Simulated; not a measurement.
## Ru_Al in Al2O3 (R-3c): charge-transition levels and formation energies

Aim: at which Fermi levels does Ru_Al in Al2O3 (R-3c) change its charge? The model is a cell of 80 host atoms with 1 Al taken out and 1 Ru put in.

Program: an electronic-structure code. Level of theory: place-levels on PBEsol runs: charge-transition levels and formation energies with image-charge correction and potential alignment at the atomic sites; PAW set soft_1. Results are calculated unless marked as measured.

Experimental background.

For Al2O3, alpha (corundum) (high-purity reference sample), “Multi-petahertz electron interference in Cr:Al2O3 solid-state material” (2018, pmc:5906618) quotes earlier work: band gap (optical band gap of host from absorption) 8.7 eV [literature value quoted for a high-purity sample; optical absorption edge, temperature …].

**1. Set-up**

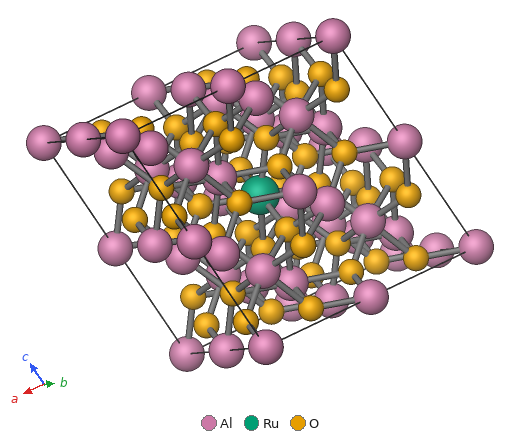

Start, viewed slightly off an axis; aluminium pink, ruthenium teal, oxygen orange. Bonds to atoms that aren't drawn are left out. Some periodic images of atoms are drawn too.

The cell holds 80 atoms: 31 Al, 1 Ru and 48 O. Cell: a = 10.278 Å, b = 10.278 Å, c = 10.278 Å, α = 55.3°, β = 55.3°, γ = 55.3°. It derives from Al2O3 (space group R-3c). Nearest the centre at fractional (0.426, 0.426, 0.426): Ru2 at 0.00 Å, O49 at 1.86 Å, O20 at 1.86 Å, O26 at 1.86 Å, O47 at 1.97 Å, O25 at 1.97 Å, O18 at 1.97 Å, Al1 at 2.66 Å.

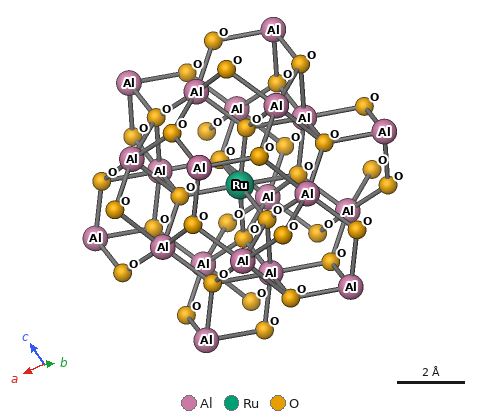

The atoms within 5 Å of the centre.

Known beforehand: the electronic dielectric constant, (3.29, 3.29, 3.26), and the static one, (9.66, 9.66, 11.75), from a response run on this crystal (DFPT, PBEsol) at that run's own cell.

The cell's shortest repeat is 9.5 Å.

**2. The runs of each charge state**

Levels follow from differences of total energies between charge states, each relaxed by itself.

Each atom starts 0.05 Å or so off its site in a random direction: a symmetric start keeps its symmetry, and would miss off-centre moves and Jahn–Teller distortions. Forces are taken at one point at (¼, ¼, ¼). The cell holds 1 electron more than the neutral one, with a uniform background that keeps it neutral on the whole.

The sampling was tested on the host first: at the k-points planned (1x1x1 shifted 0.25 0.25 0.25) its energy lies 0.004 eV an atom from the dense-mesh value, under the bound of 0.02 eV set for this test; that bounds the host's error, not the defect's.

One state's input; the others differ in charge, spin, start and seed, and in occupations where the table says so.

qm1.relax/input.yaml

```yaml
crystal:
  lattice:
    - [4.77330533, 2.75586912, 8.67524507]
    - [-4.77330533, 2.75586912, 8.67524507]
    - [0.0, -5.51173823, 8.67524507]
  atoms:
    - { symbol: Al, position: [0.3239766, 0.3239766, 0.3239766] }
    - { symbol: Ru, position: [0.4260234, 0.4260234, 0.4260234] }
[... 8 atom lines left out ...]
    - { symbol: Al, position: [0.3239766, 0.3239766, 0.8239766] }
[... 4 atom lines left out ...]
    - { symbol: O, position: [0.47208415, 0.125, 0.77791585] }
[... 1 atom line left out ...]
    - { symbol: O, position: [0.375, 0.22208415, 0.52791585] }
[... 1 atom line left out ...]
    - { symbol: O, position: [0.27791585, 0.47208415, 0.625] }
    - { symbol: Al, position: [0.3239766, 0.8239766, 0.3239766] }
[... 3 atom lines left out ...]
    - { symbol: O, position: [0.22208415, 0.52791585, 0.375] }
    - { symbol: O, position: [0.47208415, 0.625, 0.27791585] }
[... 2 atom lines left out ...]
    - { symbol: O, position: [0.125, 0.77791585, 0.47208415] }
[... 3 atom lines left out ...]
    - { symbol: Al, position: [0.0739766, 0.5739766, 0.5739766] }
[... 4 atom lines left out ...]
    - { symbol: O, position: [0.375, 0.72208415, 0.52791585] }
[... 2 atom lines left out ...]
    - { symbol: Al, position: [0.8239766, 0.3239766, 0.3239766] }
[... 5 atom lines left out ...]
    - { symbol: O, position: [0.52791585, 0.375, 0.22208415] }
[... 1 atom line left out ...]
    - { symbol: O, position: [0.625, 0.27791585, 0.47208415] }
    - { symbol: O, position: [0.77791585, 0.47208415, 0.125] }
[... 2 atom lines left out ...]
    - { symbol: Al, position: [0.5739766, 0.0739766, 0.5739766] }
[... 3 atom lines left out ...]
    - { symbol: O, position: [0.52791585, 0.375, 0.72208415] }
[... 5 atom lines left out ...]
    - { symbol: Al, position: [0.5739766, 0.5739766, 0.0739766] }
[... 1 atom line left out ...]
    - { symbol: O, position: [0.72208415, 0.52791585, 0.375] }
[... 14 atom lines left out ...]
    - { symbol: O, position: [0.77791585, 0.97208415, 0.625] }
  host:
    repeats: [2, 2, 2]
    atoms:
      - { symbol: Al, position: [0.6479532, 0.6479532, 0.6479532] }
      - { symbol: Al, position: [0.8520468, 0.8520468, 0.8520468] }
      # ... 8 more atoms of the perfect host
total_charge: -1
basis:
  ecutwfc: 420
  xc_grid: 2
hamiltonian:
  xc: pbesol
  pseudopotentials: { kind: paw, paw: { folder: soft_1 }, xc_functional: pbe }
kpoints:
  mp_grid: { grid: [1, 1, 1], shift: [0.25, 0.25, 0.25] }
scf:
  occupations: { method: fixed }
  max_iter: 60
output:
  forces: true
  charged_corrections:
    epsilon: [3.29, 3.29, 3.26]
    static_epsilon: [9.66, 9.66, 11.75]
    defect_position: [0.426023, 0.426023, 0.426023]
relax:
  f_tol: 0.02
  max_steps: 80
  random_displacement: { amplitude: 0.05, seed: 9174 }
checkpoint:
  write: "../qm1.relax.run"
  compress: false
  write_wavefunctions: true
  write_every: 100000
```

Run with:

```console
> dft run input.yaml --threads 4 --pin off --max-ram 15073MiB --backend cpu --events-out ev --progress --plain --runs-dir out
```

The relaxed structure is kept and the sampling changed to a 2×2×2 shifted mesh.

The run of this state that the levels use, under PBEsol:

qm1.point/input.yaml

```yaml
crystal:
  checkpoint: "../qm1.relax.run"
  host: checkpoint
total_charge: -1
basis:
  ecutwfc: 420
  xc_grid: 2
hamiltonian:
  xc: pbesol
  pseudopotentials: { kind: paw, paw: { folder: soft_1 }, xc_functional: pbe }
kpoints:
  mp_grid: { grid: [2, 2, 2], shift: [0.5, 0.5, 0.5] }
scf:
  occupations: { method: fermi_dirac, width: 0.01 }
  max_iter: 60
output:
  forces: true
  eigenvalues: true
  charged_corrections:
    epsilon: [3.29, 3.29, 3.26]
    static_epsilon: [9.66, 9.66, 11.75]
    defect_position: [0.426023, 0.426023, 0.426023]
  eigenstates: { localisation: true }
  populations: true
  band_densities: [{ bands: [v1, v1] }, { bands: [c1, c1] }]
  write_density: true
  write_potential: true
  volumetric_format: npy
checkpoint:
  read: "../qm1.relax.run"
  write: "../qm1.point.run"
  compress: false
  write_wavefunctions: false
  write_every: 100000
```

Relaxations under PBEsol at one point at (¼, ¼, ¼); times on 4 threads of Arm Neoverse V2, shared host:

```tsv
charge	moment (μB)	occupations	outcome	steps	largest displacement against the far atoms (Å)	time
−1	0	fixed	converged	5	0.16	38 s
−1	4	fixed	not converged	-	-	65 s
−1	4	fermi-dirac	converged	9	0.32	4.4 min
−1	2	fixed	converged	10	0.30	3.4 min
0	1	fixed	converged	5	0.12	81 s
0	5	fixed	converged	6	0.33	88 s
0	3	fixed	converged	10	0.26	3.2 min
+1	0	fixed	not converged	-	-	24 s
+1	0	fermi-dirac	converged	5	0.10	61 s
+1	4	fixed	converged	8	0.22	1.9 min
+1	2	fixed	converged	9	0.10	2.9 min
+2	1	fixed	not converged	-	-	1.8 min
+2	1	fermi-dirac	converged	8	0.14	6.8 min
+2	3	fixed	converged	5	0.14	73 s
```

Single points under PBEsol at a 2×2×2 shifted mesh; times on 4 threads of Arm Neoverse V2, shared host:

```tsv
charge	moment (μB)	occupations	outcome	time
−1	0	fermi-dirac	converged	58 s
−1	4	fermi-dirac	converged	2.1 min
−1	2	fermi-dirac	converged	2.5 min
0	1	fermi-dirac	converged	1.9 min
0	5	fermi-dirac	converged	74 s
0	3	fermi-dirac	converged	2.2 min
+1	0	fermi-dirac	converged	68 s
+1	4	fermi-dirac	converged	2.1 min
+1	2	fermi-dirac	converged	2.4 min
+2	1	fermi-dirac	converged	3.5 min
+2	3	fermi-dirac	converged	75 s
```

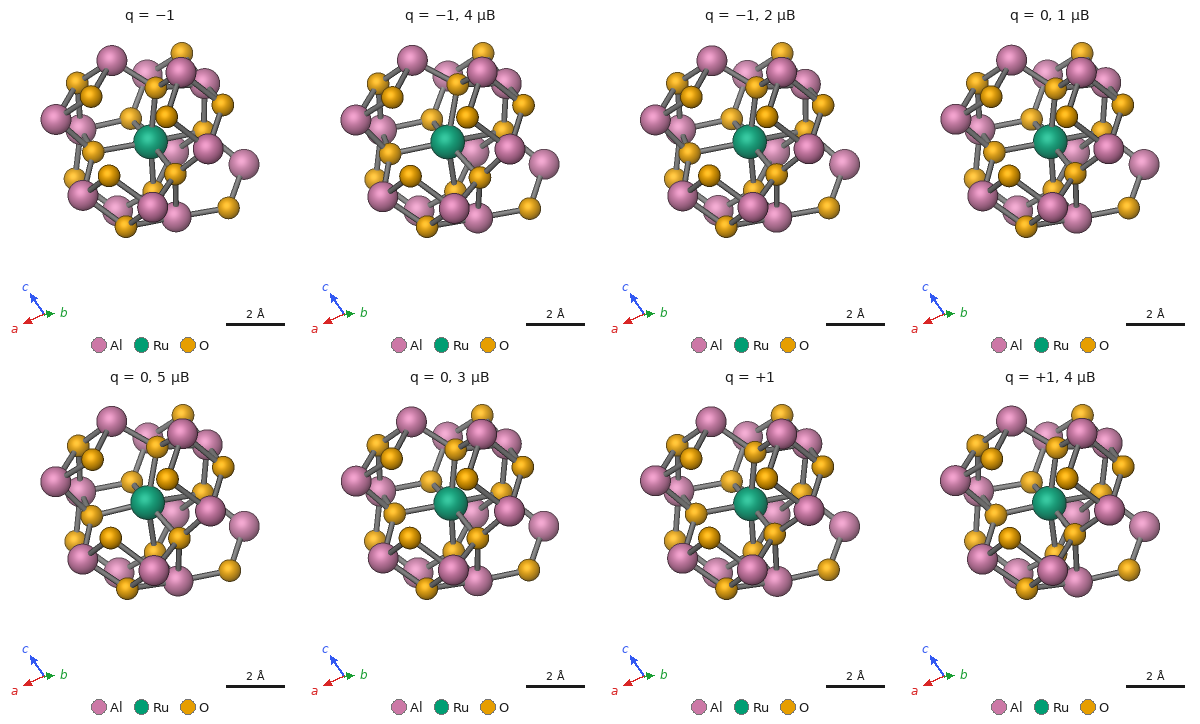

The structures near the centre after relaxation with PBEsol, by charge.

Distances (Å) from Ru2 to the nearest atoms after relaxation with PBEsol:

```tsv
charge	moment (μB)	1.	2.	3.	4.	5.	6.
−1	0	O 2.06	O 2.06	O 2.06	O 2.06	O 2.07	O 2.07
−1	4	O 2.03	O 2.03	O 2.06	O 2.31	O 2.34	O 2.35
−1	2	O 2.02	O 2.02	O 2.10	O 2.11	O 2.13	O 2.28
0	1	O 2.00	O 2.00	O 2.00	O 2.03	O 2.03	O 2.03
0	5	O 1.99	O 1.99	O 1.99	O 2.30	O 2.30	O 2.30
0	3	O 1.98	O 1.99	O 2.05	O 2.06	O 2.08	O 2.24
+1	0	O 1.95	O 1.95	O 1.95	O 2.00	O 2.00	O 2.00
+1	4	O 1.91	O 1.91	O 2.03	O 2.04	O 2.05	O 2.21
+1	2	O 1.92	O 1.96	O 1.98	O 1.98	O 1.99	O 2.01
+2	1	O 1.90	O 1.90	O 1.91	O 1.97	O 1.97	O 1.97
+2	3	O 1.90	O 1.90	O 1.90	O 1.97	O 1.97	O 1.97
```

[end of part 1 of 2]

[Logs are printed without paths, hosts, clocks, repeated set-up lines and the standing remarks that a program may print on its own settings, such as how far it seeks lower states.]

[Hosts, paths, dates, database ids (printed as entryN), source tags and the programs' standing remarks are cut or masked in the printed files.]

[Where a table of states has a column of steps, it counts the stored structures, which are thinned; the runs took as many ionic steps or more.]

[A defect's name tells the site on which it was built; relaxed atoms can leave that site.]

[For some hosts the program warned that the k-mesh of the response run may be too coarse for force constants and the static dielectric constant; such warnings are not shown here.]
